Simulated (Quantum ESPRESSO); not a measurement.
# PbSe (Clausthalite): converging a phonon run, part 2 of 6

Which settings are enough for the phonons of PbSe (Clausthalite)?

Quantum ESPRESSO 7.5; DFT LDA, scalar-relativistic, plane waves, PseudoDojo norm-conserving pseudopotentials.

So far. Step 5 (Zone-centre response): The acoustic modes at Γ come out as far as 1.1 cm⁻¹ from zero, where they should vanish, a small numerical error. The relaxed cell has a = 6.041 Å (conventional setting).

## (6) Zone-centre analysis

A rigid shift of the crystal must cost nothing, but grids and finite bases break this; the acoustic sum rule is imposed before the matrix is diagonalised again.

dynmat.in reads:

```
&input
   fildyn = 'g.dyn'
   asr = 'simple'
   fileig = 'dynmat.eig'
/
```

The run is started by

```bash
dynmat.x -in dynmat.in > dynmat.out
```

What it wrote:

```text
[banner, memory and clock lines left out]
Program DYNMAT v.7.5

     Reading Dynamical Matrix from file g.dyn
     ...Force constants read
     ...epsilon and Z* not read (not found on file)
     A direction for q was not specified:TO-LO splitting will be absent

     Polarizability (A^3 units)
     multiply by 1.000000 for Clausius-Mossotti correction
         0.000000    0.000000    0.000000
         0.000000    0.000000    0.000000
         0.000000    0.000000    0.000000

     IR activities are in (D/A)^2/amu units

# mode   [cm-1]    [THz]      IR
    1     -0.00   -0.0000    0.0000
    2     -0.00   -0.0000    0.0000
    3      0.00    0.0000    0.0000
    4     46.56    1.3958    0.0000
    5     46.56    1.3958    0.0000
    6     46.56    1.3958    0.0000
```

Elapsed: 0.46 s, on 1 thread of Arm Neoverse V1, shared host.

Read from the output:

```yaml
highest_optical_zone_centre_mode_no_lo_to_term: 46.56 cm⁻¹
lowest_optical_zone_centre_mode: 46.56 cm⁻¹
```

Unit eigenvectors of the mass-weighted matrix after the sum rule; no LO-TO term. Modes at Γ, with each element's share of the kinetic energy:

```csv
mode,frequency (cm⁻¹),symmetry,Pb %,Se %
1,0.0,acoustic,72,28
2,0.0,acoustic,72,28
3,0.0,acoustic,72,28
4,46.6,T1u,28,72
5,46.6,T1u,28,72
6,46.6,T1u,28,72
```

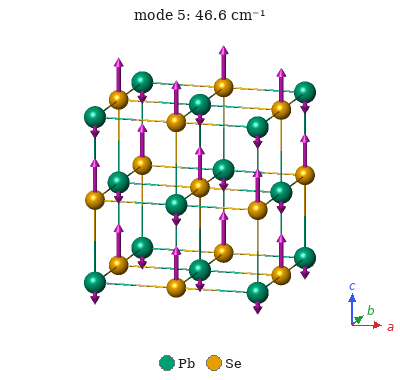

Displacement patterns of mode 5 at Γ; arrows are exaggerated. Some periodic images of atoms are drawn too.

The rule moves no optical mode by more than 0.1 cm⁻¹.

## (7) Ground state, cutoff 30 Ry

Energy, stress and frequencies converge at unlike rates, so the cutoff is scanned on the frequencies themselves.

scf.in reads:

```
&control
   calculation = 'scf'
   prefix = 'x'
   outdir = './tmp'
   pseudo_dir = './pseudo'
   tprnfor = .true.
   tstress = .true.
/
&system
   ibrav = 2
   celldm(1) = 11.41614124
   nat = 2
   ntyp = 2
   ecutwfc = 30.0
   occupations = 'smearing'
   smearing = 'gaussian'
   degauss = 0.002
/
&electrons
   conv_thr = 1.0d-12
   mixing_beta = 0.7
   electron_maxstep = 100
/
ATOMIC_SPECIES
 Pb    207.2000  Pb.upf
 Se     78.9710  Se.upf
ATOMIC_POSITIONS crystal
 Pb     0.000000000   0.000000000   0.000000000
 Se     0.500000000   0.500000000   0.500000000
K_POINTS automatic
 12 12 12 0 0 0
```

The run is started by

```bash
OMP_NUM_THREADS=1 mpirun -n 4 pw.x -nk 4 -in scf.in > scf.out
```

What it wrote:

```text
[banners, grids, parts of the stress and lines that vanish by symmetry left out]
[banner, memory and clock lines left out]
Program PWSCF v.7.5

[...]
kinetic-energy cutoff     =      30.0000  Ry
     charge density cutoff     =     120.0000  Ry
     scf convergence threshold =      1.0E-12
[...]
Exchange-correlation= SLA  PW   NOGX NOGC
                           (   1   4   0   0   0   0   0)
[...]
48 Sym. Ops., with inversion, found
[...]
number of k points=    72  Gaussian smearing, width (Ry)=  0.0020
[...]
End of self-consistent calculation
[...]
the Fermi energy is     9.6006 ev
!    total energy              =    -367.95530169 Ry
[...]
convergence has been achieved in  11 iterations
[...]
atom    1 type  1   force =    -0.00000000   -0.00000000   -0.00000000
     atom    2 type  2   force =     0.00000000    0.00000000    0.00000000
     Total force =     0.000000     Total SCF correction =     0.000000
[...]
total   stress  (Ry/bohr**3)                   (kbar)     P=   -13486.21
[...]
XML data file, charge density, pseudopotentials, collected wavefunctions
```

It took 7.3 s on 4 MPI ranks; 29 s of CPU time.

## (8) Zone-centre response, cutoff 30 Ry

It starts from a fresh copy of the ground state of step 7.

ph.in reads:

```
phonons
&inputph
   prefix = 'x'
   outdir = './tmp'
   fildyn = 's.dyn'
   tr2_ph = 1.0d-18
   alpha_mix(1) = 0.4
   nmix_ph = 8
/
0.000000000000 0.000000000000 0.000000000000
```

The run is started by

```bash
OMP_NUM_THREADS=1 mpirun -n 4 ph.x -nk 4 -in ph.in > ph.out
```

What it wrote:

```text
[banners, grids, parts of the stress and lines that vanish by symmetry left out]
[banner, memory and clock lines left out]
Program PHONON v.7.5

[...]
Exchange-correlation= PW
                           (   1   4   0   0   0   0   0)
[...]
kinetic-energy cut-off    =      30.0000  Ry
     charge density cut-off    =     120.0000  Ry
     convergence threshold     =      1.0E-18
[...]
Exchange-correlation= PW
                           (   1   4   0   0   0   0   0)
[...]
q = (   0.0000000   0.0000000   0.0000000 )
     49 Sym.Ops. (with q -> -q+G )
     G cutoff =  396.1505  (   8363 G-vectors)     FFT grid: ( 30, 30, 30)
     number of k points=    72  Gaussian smearing, width (Ry)=  0.0020
[...]
Mode symmetry, O_h (m-3m)  point group:
[...]
Representation #   1 modes #   1   2   3
[...]
End of self-consistent calculation
     Convergence has been achieved
     Representation #   2 modes #   4   5   6
[...]
End of self-consistent calculation
     Convergence has been achieved
[...]
q = (    0.000000000   0.000000000   0.000000000 )
[...]
freq (    1) =      -0.112657 [THz] =      -3.757818 [cm-1]
     freq (    2) =      -0.112657 [THz] =      -3.757818 [cm-1]
     freq (    3) =      -0.112657 [THz] =      -3.757818 [cm-1]
     freq (    4) =       3.722875 [THz] =     124.181738 [cm-1]
     freq (    5) =       3.722875 [THz] =     124.181738 [cm-1]
     freq (    6) =       3.722875 [THz] =     124.181738 [cm-1]
[...]
Mode symmetry, O_h (m-3m)  point group:
     freq (   1-   3) =         -3.8  [cm-1]   --> T_1u G_15  G_4- I
     freq (   4-   6) =        124.2  [cm-1]   --> T_1u G_15  G_4- I
```

It took 2.1 min on 4 MPI ranks; 8.4 min of CPU time.

## (9) Self-consistent run for the response, cutoff 43 Ry

Changes to scf.in since step 7:

```diff
@@ -13,3 +13,3 @@
    ntyp = 2
-   ecutwfc = 30.0
+   ecutwfc = 43.0
    occupations = 'smearing'
```

The run is started by

```bash
OMP_NUM_THREADS=1 mpirun -n 4 pw.x -nk 4 -in scf.in > scf.out
```

What it wrote:

```text
[banners, grids, parts of the stress and lines that vanish by symmetry left out]
[banner, memory and clock lines left out]
Program PWSCF v.7.5

[...]
kinetic-energy cutoff     =      43.0000  Ry
     charge density cutoff     =     172.0000  Ry
     scf convergence threshold =      1.0E-12
[...]
Exchange-correlation= SLA  PW   NOGX NOGC
                           (   1   4   0   0   0   0   0)
[...]
48 Sym. Ops., with inversion, found
[...]
number of k points=    72  Gaussian smearing, width (Ry)=  0.0020
[...]
End of self-consistent calculation
[...]
the Fermi energy is     9.8333 ev
!    total energy              =    -380.24375064 Ry
[...]
convergence has been achieved in  10 iterations
[...]
atom    1 type  1   force =     0.00000000    0.00000000    0.00000000
     atom    2 type  2   force =     0.00000000    0.00000000    0.00000000
     Total force =     0.000000     Total SCF correction =     0.000000
[...]
total   stress  (Ry/bohr**3)                   (kbar)     P=    -4727.00
[...]
XML data file, charge density, pseudopotentials, collected wavefunctions
```

Wall time 12 s (4 MPI ranks).

## (10) Linear response at Γ, cutoff 43 Ry

It starts from a fresh copy of the ground state of step 9.

ph.in is that of step 8.

The run is started by

```bash
OMP_NUM_THREADS=1 mpirun -n 4 ph.x -nk 4 -in ph.in > ph.out
```

What it wrote:

```text
[banners, grids, parts of the stress and lines that vanish by symmetry left out]
[banner, memory and clock lines left out]
Program PHONON v.7.5

[...]
Exchange-correlation= PW
                           (   1   4   0   0   0   0   0)
[...]
kinetic-energy cut-off    =      43.0000  Ry
     charge density cut-off    =     172.0000  Ry
     convergence threshold     =      1.0E-18
[...]
Exchange-correlation= PW
                           (   1   4   0   0   0   0   0)
[...]
q = (   0.0000000   0.0000000   0.0000000 )
     49 Sym.Ops. (with q -> -q+G )
     G cutoff =  567.8157  (  14163 G-vectors)     FFT grid: ( 36, 36, 36)
     number of k points=    72  Gaussian smearing, width (Ry)=  0.0020
[...]
Mode symmetry, O_h (m-3m)  point group:
[...]
Representation #   1 modes #   1   2   3
[...]
End of self-consistent calculation
     Convergence has been achieved
     Representation #   2 modes #   4   5   6
[...]
End of self-consistent calculation
     Convergence has been achieved
[...]
q = (    0.000000000   0.000000000   0.000000000 )
[...]
freq (    1) =       0.063635 [THz] =       2.122628 [cm-1]
     freq (    2) =       0.063635 [THz] =       2.122628 [cm-1]
     freq (    3) =       0.063635 [THz] =       2.122628 [cm-1]
     freq (    4) =       1.653292 [THz] =      55.147895 [cm-1]
     freq (    5) =       1.653292 [THz] =      55.147895 [cm-1]
     freq (    6) =       1.653292 [THz] =      55.147895 [cm-1]
[...]
Mode symmetry, O_h (m-3m)  point group:
     freq (   1-   3) =          2.1  [cm-1]   --> T_1u G_15  G_4- I
     freq (   4-   6) =         55.1  [cm-1]   --> T_1u G_15  G_4- I
```

Run time: 4.1 min. Hardware: 4 MPI ranks.

## (11) Self-consistent run for the response, cutoff 56 Ry

Changes to scf.in since step 9:

```diff
@@ -13,3 +13,3 @@
    ntyp = 2
-   ecutwfc = 43.0
+   ecutwfc = 56.0
    occupations = 'smearing'
```

The run is started by

```bash
OMP_NUM_THREADS=1 mpirun -n 4 pw.x -nk 4 -in scf.in > scf.out
```

What it wrote:

```text
[banners, grids, parts of the stress and lines that vanish by symmetry left out]
[banner, memory and clock lines left out]
Program PWSCF v.7.5

[...]
kinetic-energy cutoff     =      56.0000  Ry
     charge density cutoff     =     224.0000  Ry
     scf convergence threshold =      1.0E-12
[...]
Exchange-correlation= SLA  PW   NOGX NOGC
                           (   1   4   0   0   0   0   0)
[...]
48 Sym. Ops., with inversion, found
[...]
number of k points=    72  Gaussian smearing, width (Ry)=  0.0020
[...]
End of self-consistent calculation
[...]
the Fermi energy is     9.8665 ev
!    total energy              =    -382.71012791 Ry
[...]
convergence has been achieved in  11 iterations
[...]
atom    1 type  1   force =    -0.00000000   -0.00000000   -0.00000000
     atom    2 type  2   force =     0.00000000    0.00000000   -0.00000000
     Total force =     0.000000     Total SCF correction =     0.000000
[...]
total   stress  (Ry/bohr**3)                   (kbar)     P=     -807.31
[...]
XML data file, charge density, pseudopotentials, collected wavefunctions
```

Elapsed: 18 s, on 4 MPI ranks; 73 s of CPU time.

## (12) Zone-centre response, cutoff 56 Ry

It starts from a fresh copy of the ground state of step 11.

ph.in is that of step 10.

The run is started by

```bash
OMP_NUM_THREADS=1 mpirun -n 4 ph.x -nk 4 -in ph.in > ph.out
```

What it wrote:

```text
[banners, grids, parts of the stress and lines that vanish by symmetry left out]
[banner, memory and clock lines left out]
Program PHONON v.7.5

[...]
Exchange-correlation= PW
                           (   1   4   0   0   0   0   0)
[...]
kinetic-energy cut-off    =      56.0000  Ry
     charge density cut-off    =     224.0000  Ry
     convergence threshold     =      1.0E-18
[...]
Exchange-correlation= PW
                           (   1   4   0   0   0   0   0)
[...]
q = (   0.0000000   0.0000000   0.0000000 )
     49 Sym.Ops. (with q -> -q+G )
     G cutoff =  739.4809  (  20995 G-vectors)     FFT grid: ( 40, 40, 40)
     number of k points=    72  Gaussian smearing, width (Ry)=  0.0020
[...]
Mode symmetry, O_h (m-3m)  point group:
[...]
Representation #   1 modes #   1   2   3
[...]
End of self-consistent calculation
     Convergence has been achieved
     Representation #   2 modes #   4   5   6
[...]
End of self-consistent calculation
     Convergence has been achieved
[...]
q = (    0.000000000   0.000000000   0.000000000 )
[...]
freq (    1) =       0.049318 [THz] =       1.645085 [cm-1]
     freq (    2) =       0.049318 [THz] =       1.645085 [cm-1]
     freq (    3) =       0.049318 [THz] =       1.645085 [cm-1]
     freq (    4) =       1.430750 [THz] =      47.724691 [cm-1]
     freq (    5) =       1.430750 [THz] =      47.724691 [cm-1]
     freq (    6) =       1.430750 [THz] =      47.724691 [cm-1]
[...]
Mode symmetry, O_h (m-3m)  point group:
     freq (   1-   3) =          1.6  [cm-1]   --> T_1u G_15  G_4- I
     freq (   4-   6) =         47.7  [cm-1]   --> T_1u G_15  G_4- I
```

It took 5.4 min on 4 MPI ranks.

## (13) Self-consistent run for the response, cutoff 69 Ry

Changes to scf.in since step 11:

```diff
@@ -13,3 +13,3 @@
    ntyp = 2
-   ecutwfc = 56.0
+   ecutwfc = 69.0
    occupations = 'smearing'
```

The run is started by

```bash
OMP_NUM_THREADS=1 mpirun -n 4 pw.x -nk 4 -in scf.in > scf.out
```

What it wrote:

```text
[banners, grids, parts of the stress and lines that vanish by symmetry left out]
[banner, memory and clock lines left out]
Program PWSCF v.7.5

[...]
kinetic-energy cutoff     =      69.0000  Ry
     charge density cutoff     =     276.0000  Ry
     scf convergence threshold =      1.0E-12
[...]
Exchange-correlation= SLA  PW   NOGX NOGC
                           (   1   4   0   0   0   0   0)
[...]
48 Sym. Ops., with inversion, found
[...]
number of k points=    72  Gaussian smearing, width (Ry)=  0.0020
[...]
End of self-consistent calculation
[...]
the Fermi energy is     9.8659 ev
!    total energy              =    -382.95428692 Ry
[...]
convergence has been achieved in  12 iterations
[...]
atom    1 type  1   force =     0.00000000    0.00000000   -0.00000000
     atom    2 type  2   force =     0.00000000    0.00000000    0.00000000
     Total force =     0.000000     Total SCF correction =     0.000000
[...]
total   stress  (Ry/bohr**3)                   (kbar)     P=      -48.64
[...]
XML data file, charge density, pseudopotentials, collected wavefunctions
```

The job ended after 30 s (4 MPI ranks).

## (14) Linear response at Γ, cutoff 69 Ry

It starts from a fresh copy of the ground state of step 13.

ph.in is that of step 12.

The run is started by

```bash
OMP_NUM_THREADS=1 mpirun -n 4 ph.x -nk 4 -in ph.in > ph.out
```

What it wrote:

```text
[banners, grids, parts of the stress and lines that vanish by symmetry left out]
[banner, memory and clock lines left out]
Program PHONON v.7.5

[...]
Exchange-correlation= PW
                           (   1   4   0   0   0   0   0)
[...]
kinetic-energy cut-off    =      69.0000  Ry
     charge density cut-off    =     276.0000  Ry
     convergence threshold     =      1.0E-18
[...]
Exchange-correlation= PW
                           (   1   4   0   0   0   0   0)
[...]
q = (   0.0000000   0.0000000   0.0000000 )
     49 Sym.Ops. (with q -> -q+G )
     G cutoff =  911.1461  (  28763 G-vectors)     FFT grid: ( 45, 45, 45)
     number of k points=    72  Gaussian smearing, width (Ry)=  0.0020
[...]
Mode symmetry, O_h (m-3m)  point group:
[...]
Representation #   1 modes #   1   2   3
[...]
End of self-consistent calculation
     Convergence has been achieved
     Representation #   2 modes #   4   5   6
[...]
End of self-consistent calculation
     Convergence has been achieved
[...]
q = (    0.000000000   0.000000000   0.000000000 )
[...]
freq (    1) =       0.036408 [THz] =       1.214424 [cm-1]
     freq (    2) =       0.036408 [THz] =       1.214424 [cm-1]
     freq (    3) =       0.036408 [THz] =       1.214424 [cm-1]
     freq (    4) =       1.403384 [THz] =      46.811845 [cm-1]
     freq (    5) =       1.403384 [THz] =      46.811845 [cm-1]
     freq (    6) =       1.403384 [THz] =      46.811845 [cm-1]
[...]
Mode symmetry, O_h (m-3m)  point group:
     freq (   1-   3) =          1.2  [cm-1]   --> T_1u G_15  G_4- I
     freq (   4-   6) =         46.8  [cm-1]   --> T_1u G_15  G_4- I
```

Run time: 8.5 min. Hardware: 4 MPI ranks; 34 min of CPU time.

The highest optical mode lies at 46.8 cm⁻¹, -0.9 from the run before.

## (15) Zone-centre response, cutoff 86 Ry

It starts from a fresh copy of the ground state of step 4.

ph.in is that of step 14.

What it wrote:

```text
[banners, grids, parts of the stress and lines that vanish by symmetry left out]
[banner, memory and clock lines left out]
Program PHONON v.7.5

[...]
Exchange-correlation= PW
                           (   1   4   0   0   0   0   0)
[...]
kinetic-energy cut-off    =      86.0000  Ry
     charge density cut-off    =     344.0000  Ry
     convergence threshold     =      1.0E-18
[...]
Exchange-correlation= PW
                           (   1   4   0   0   0   0   0)
[...]
q = (   0.0000000   0.0000000   0.0000000 )
     49 Sym.Ops. (with q -> -q+G )
     G cutoff = 1135.6313  (  39957 G-vectors)     FFT grid: ( 48, 48, 48)
     number of k points=    72  Gaussian smearing, width (Ry)=  0.0020
[...]
Mode symmetry, O_h (m-3m)  point group:
[...]
Representation #   1 modes #   1   2   3
[...]
End of self-consistent calculation
     Convergence has been achieved
     Representation #   2 modes #   4   5   6
[...]
End of self-consistent calculation
     Convergence has been achieved
[...]
q = (    0.000000000   0.000000000   0.000000000 )
[...]
freq (    1) =      -0.032598 [THz] =      -1.087367 [cm-1]
     freq (    2) =      -0.032598 [THz] =      -1.087367 [cm-1]
     freq (    3) =      -0.032598 [THz] =      -1.087367 [cm-1]
     freq (    4) =       1.394095 [THz] =      46.502019 [cm-1]
     freq (    5) =       1.394095 [THz] =      46.502019 [cm-1]
     freq (    6) =       1.394095 [THz] =      46.502019 [cm-1]
[...]
Mode symmetry, O_h (m-3m)  point group:
     freq (   1-   3) =         -1.1  [cm-1]   --> T_1u G_15  G_4- I
     freq (   4-   6) =         46.5  [cm-1]   --> T_1u G_15  G_4- I
```

Run time: 10 min. Hardware: 4 MPI ranks; 40 min of CPU time.

The highest optical mode lies at 46.5 cm⁻¹, -0.3 from the run before.

## (16) Self-consistent run for the response, cutoff 108 Ry

Changes to scf.in since step 13:

```diff
@@ -13,3 +13,3 @@
    ntyp = 2
-   ecutwfc = 69.0
+   ecutwfc = 108.0
    occupations = 'smearing'
```

The run is started by

```bash
OMP_NUM_THREADS=1 mpirun -n 4 pw.x -nk 4 -in scf.in > scf.out
```

What it wrote:

```text
[banners, grids, parts of the stress and lines that vanish by symmetry left out]
[banner, memory and clock lines left out]
Program PWSCF v.7.5

[...]
kinetic-energy cutoff     =     108.0000  Ry
     charge density cutoff     =     432.0000  Ry
     scf convergence threshold =      1.0E-12
[...]
Exchange-correlation= SLA  PW   NOGX NOGC
                           (   1   4   0   0   0   0   0)
[...]
48 Sym. Ops., with inversion, found
[...]
number of k points=    72  Gaussian smearing, width (Ry)=  0.0020
[...]
End of self-consistent calculation
[...]
the Fermi energy is     9.8652 ev
!    total energy              =    -382.96283950 Ry
[...]
convergence has been achieved in  11 iterations
[...]
atom    1 type  1   force =     0.00000000    0.00000000    0.00000000
     atom    2 type  2   force =     0.00000000    0.00000000   -0.00000000
     Total force =     0.000000     Total SCF correction =     0.000000
[...]
total   stress  (Ry/bohr**3)                   (kbar)     P=        0.05
[...]
XML data file, charge density, pseudopotentials, collected wavefunctions
```

Run time: 62 s. Hardware: 4 MPI ranks; 4.1 min of CPU time.

## (17) Linear response at Γ, cutoff 108 Ry

It starts from a fresh copy of the ground state of step 16.

ph.in is that of step 15.

The run is started by

```bash
OMP_NUM_THREADS=1 mpirun -n 4 ph.x -nk 4 -in ph.in > ph.out
```

What it wrote:

```text
[banners, grids, parts of the stress and lines that vanish by symmetry left out]
[banner, memory and clock lines left out]
Program PHONON v.7.5

[...]
Exchange-correlation= PW
                           (   1   4   0   0   0   0   0)
[...]
kinetic-energy cut-off    =     108.0000  Ry
     charge density cut-off    =     432.0000  Ry
     convergence threshold     =      1.0E-18
[...]
Exchange-correlation= PW
                           (   1   4   0   0   0   0   0)
[...]
q = (   0.0000000   0.0000000   0.0000000 )
     49 Sym.Ops. (with q -> -q+G )
     G cutoff = 1426.1417  (  56377 G-vectors)     FFT grid: ( 54, 54, 54)
     number of k points=    72  Gaussian smearing, width (Ry)=  0.0020
[...]
Mode symmetry, O_h (m-3m)  point group:
[...]
Representation #   1 modes #   1   2   3
[...]
End of self-consistent calculation
     Convergence has been achieved
     Representation #   2 modes #   4   5   6
[...]
End of self-consistent calculation
     Convergence has been achieved
[...]
q = (    0.000000000   0.000000000   0.000000000 )
[...]
freq (    1) =      -0.017664 [THz] =      -0.589220 [cm-1]
     freq (    2) =      -0.017664 [THz] =      -0.589220 [cm-1]
     freq (    3) =      -0.017664 [THz] =      -0.589220 [cm-1]
     freq (    4) =       1.394315 [THz] =      46.509334 [cm-1]
     freq (    5) =       1.394315 [THz] =      46.509334 [cm-1]
     freq (    6) =       1.394315 [THz] =      46.509334 [cm-1]
[...]
Mode symmetry, O_h (m-3m)  point group:
     freq (   1-   3) =         -0.6  [cm-1]   --> T_1u G_15  G_4- I
     freq (   4-   6) =         46.5  [cm-1]   --> T_1u G_15  G_4- I
```

The job ended after 19 min (4 MPI ranks; 77 min of CPU time).

The highest optical mode lies at 46.5 cm⁻¹, +0.0 from the run before.

(Continued in part 3 of 6.)

[Host names and launcher messages were left out of these logs when they were recorded.]

[Logs are printed without paths, hosts, clocks, repeated set-up lines and the standing remarks that a program may print on its own settings, such as how far it seeks lower states.]

[Hosts, paths, dates, database ids (printed as entryN), source tags and the programs' standing remarks are cut or masked in the printed files.]
